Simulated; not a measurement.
## Cs2MnCl4: the spin model worked by hand

Given the computed couplings of Cs2MnCl4, work out by hand what they imply, and check the program's own numbers.

Method: PBEsol with U = 3.2 eV on Mn d; plane-wave spin-polarised DFT, collinear, default PAW files, exchange couplings from one run's states.

In doubt: couplings from runs with rigid moments are approximate, which bears on exchange couplings and what follows from them.

**1. The structure**

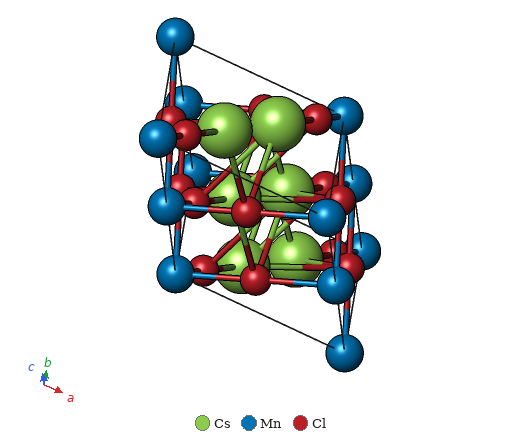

The cell as given, slightly off an axis (caesium green, manganese blue, chlorine red). Some periodic images of atoms are drawn too.

**2. The couplings**

Contents of input.yaml:

```yaml
crystal:
  lattice:
    - [-2.570092195, 2.570092195, 8.49526363]
    - [2.570092195, -2.570092195, 8.49526363]
    - [5.14018439, 5.14018439, -16.99052726]
  atoms:
    - { symbol: Cs, position: [0.35680237, 0.35680237, 0.0] }
    - { symbol: Cs, position: [0.35680237, 0.35680237, 0.5] }
    - { symbol: Cs, position: [0.64319763, 0.64319763, 0.0] }
    - { symbol: Cs, position: [0.64319763, 0.64319763, 0.5] }
    - { symbol: Mn, position: [0.0, 0.0, 0.0], spin: 4.4 }
    - { symbol: Mn, position: [0.0, 0.0, 0.5], spin: -4.4 }
    - { symbol: Cl, position: [0.14851581, 0.14851581, 0.0] }
    - { symbol: Cl, position: [0.14851581, 0.14851581, 0.5] }
    - { symbol: Cl, position: [0.85148419, 0.85148419, 0.0] }
    - { symbol: Cl, position: [0.85148419, 0.85148419, 0.5] }
    - { symbol: Cl, position: [0.5, 0.0, 0.25] }
    - { symbol: Cl, position: [0.5, 0.0, 0.75] }
    - { symbol: Cl, position: [0.0, 0.5, 0.25] }
    - { symbol: Cl, position: [0.0, 0.5, 0.75] }
magnetization:
  spin_polarized: true
kpoints:
  mp_grid: { grid: [6, 6, 3] }
  band_path:
    path:
      - [0.0, 0.0, 0.0]
      - [-0.5, -0.5, 1.0]
      - [-0.2957629159, -0.7042370841, 1.0]
      - [0.2957629159, -0.2957629159, 0.0]
      - [0.0, 0.0, 0.0]
      - [0.0, 0.0, -0.5]
      - [0.2957629159, -0.2957629159, -0.5]
    npoints: 11
hamiltonian:
  xc: pbesol
  hubbard:
    sites: [{ species: Mn, l: d, u_eff: 3.2, starting_ns: occupation_matrices }]
    projectors: ortho-atomic
scf:
  occupations: { method: fermi_dirac, width: 0.1 }
  lower_state_search: "off"
output:
  write_bands: true
  eigenstates:
    nscf_kmesh: { grid: [6, 6, 3] }
    top_band: c122
    exchange_couplings: { magnetic: [{ species: Mn }], moments: rigid }
checkpoint:
  read: ground.run
```

Command:

```sh
dft run input.yaml --threads 4 --pin off --max-ram 8192MiB --backend cpu --events-out ev --progress --plain --runs-dir out
```

Numbers of over 12 decimals in the logs are rounded to 6 here.

The log of the run:

```text
[...]
k-point 0 ↑: bands = [... 57 lower, 2.3127, 2.3263, 2.4666, 2.6990, 6.9535, 7.2574, 7.3502, 7.3726, ... 15 higher]
  k-point 1 ↑: bands = [... 57 lower, 2.2398, 2.2612, 2.6213, 2.8283, 7.2810, 7.3259, 7.3726, 7.5577, ... 15 higher]
  k-point 2 ↑: bands = [... 57 lower, 2.2345, 2.2934, 2.4664, 2.8102, 7.2903, 7.3087, 7.3455, 7.3755, ... 15 higher]
  k-point 25 ↓: bands = [... 57 lower, 2.1726, 2.2731, 2.6205, 2.9097, 7.2815, 7.3542, 7.4130, 7.6049, ... 15 higher]
Occupation matrices written to <dir>
[key lines of the parts left out:]
SCF converged after 11 iterations
Magnetization: 0.0000 μB (61.0000 up, 61.0000 down)
Free energy (F): -38588.713482 eV
Fermi energy:    5.028409 eV
```

Wall time 2.2 min (4 threads of Intel Xeon Platinum 8375C at 2.90GHz (Ice Lake), shared host); peak memory 3.5 GiB.

This run about the antiferromagnetic state, at rigid moments, gave the couplings below. The convention is E = −Σ J_ij e_i·e_j over ordered pairs of unit vectors, so every pair counts twice and J > 0 favours parallel moments. The Mn atoms that carry the moments see the same couplings, so one of them stands for all; s is +1 for neighbours whose moment is parallel in this state and −1 for opposed ones.

| distance (Å) | neighbours z | s | J (meV) |
| --- | --- | --- | --- |
| 5.14 | 4 | -1 | -3.49 |
| 7.27 | 4 | +1 | -0.12 |

Shells beyond 7.27 Å are left out: from this cut on the running sum stays, over the next shells, within 2.5 % of the sum out to 11.5 Å, so closeness to the program's value is partly built in; the exercise shows the formula.

**3. The molecular field**

In mean field each spin sees h = 2 J₀ m along its own direction, with J₀ = Σ z s J (the 2 comes from counting each pair twice). For classical unit spins m = coth x − 1/x with x = h/k_BT, which is x/3 for small x, so order sets in at k_BT = 2 J₀/3.

| distance (Å) | z × s × J | term (meV) | running J₀ (meV) | 2 J₀/3k_B (K) |
| --- | --- | --- | --- | --- |
| 5.14 | 4 × (-1) × (-3.49) | 14.0 | 14.0 | 108 |
| 7.27 | 4 × (+1) × (-0.12) | -0.48 | 13.5 | 104 |

With k_B = 0.08617 meV/K: T = 2 × 13.48 / (3 × 0.08617) = 104 K. The program, summing all shells, gives 105 K.

**4. Energies of other orders**

The energy of a collinear order is −Σ z s J a spin, with the signs s of that order. Summed by program over every pair out to 11.5 Å, against the free energies of self-consistent runs at a smearing of 0.1 eV (meV a magnetic atom, above «antiferro q=(0,0,1/2) +−»; q in fractions of the reciprocal vectors of the smallest cell):

| typed order | from the couplings | self-consistent | largest moment (μB) |
| --- | --- | --- | --- |
| antiferro q=(0,1/2,0) +− | 13.0 | 11.1 | 4.45 |
| ferro + | 27.9 | 24.4 | 4.46 |

**5. What came out**

```
J₀ from the table                     : 13.5 meV
mean-field temperature by hand        : 104 K
mean-field temperature of the program : 105 K
```

The table gives J₀ = 13.5 meV and a mean-field temperature of 104 K, 0.49 % from the program's value. Summed by distance, the neighbours at 5.14 Å support the order most, with 14.0 meV. The couplings miss the energies of the other orders by up to 17 %; leaving out the last 1 Å of pairs moves the sums by up to 0.0170 meV. Couplings as large as those listed do not join the spins in all three directions, so the real order hangs on weaker ones, and an isotropic model of layers or chains alone would not order above 0 K. Mean field leaves out fluctuations and overshoots; the program gave no Tyablikov temperature for this state.

Caveats: In sibling runs with other settings (Hund's J and double counting; 2 of 2 at rigid moments) the mean-field temperature, where this order stays the lowest by its couplings, runs from 106 to 281 K. This exercise is set only for crystals whose listed pairs give the program's mean-field value within 4 %, so that agreement is no test of the method. Temperatures are for classical spins of fixed length. Couplings at rigid moments can miss size and sign. The cell is a computed entry of a database, at its computed volume; whether it is the phase that this substance takes at low temperature was not checked, so the results belong to this structure alone. Left out of this account: 2 Monte Carlo runs that failed a check (kept pairs that miss the full mean field or do not join the spins in all directions, a cold end out of equilibrium, or a doubtful anisotropy). The program's own search for lower states was off in the run that this rests on.

[Logs and program files are shortened in this print: banners, set-up blocks, solver, clock and traceback lines can be left out without a mark of their own.]

[Logs are printed without paths, hosts, clocks, repeated set-up lines and the standing remarks that a program may print on its own settings, such as how far it seeks lower states.]

[Hosts, paths, dates, database ids (printed as entryN), source tags and the programs' standing remarks are cut or masked in the printed files.]

[Where a cell is said to come from a database of computed structures, the database is the Materials Project.]
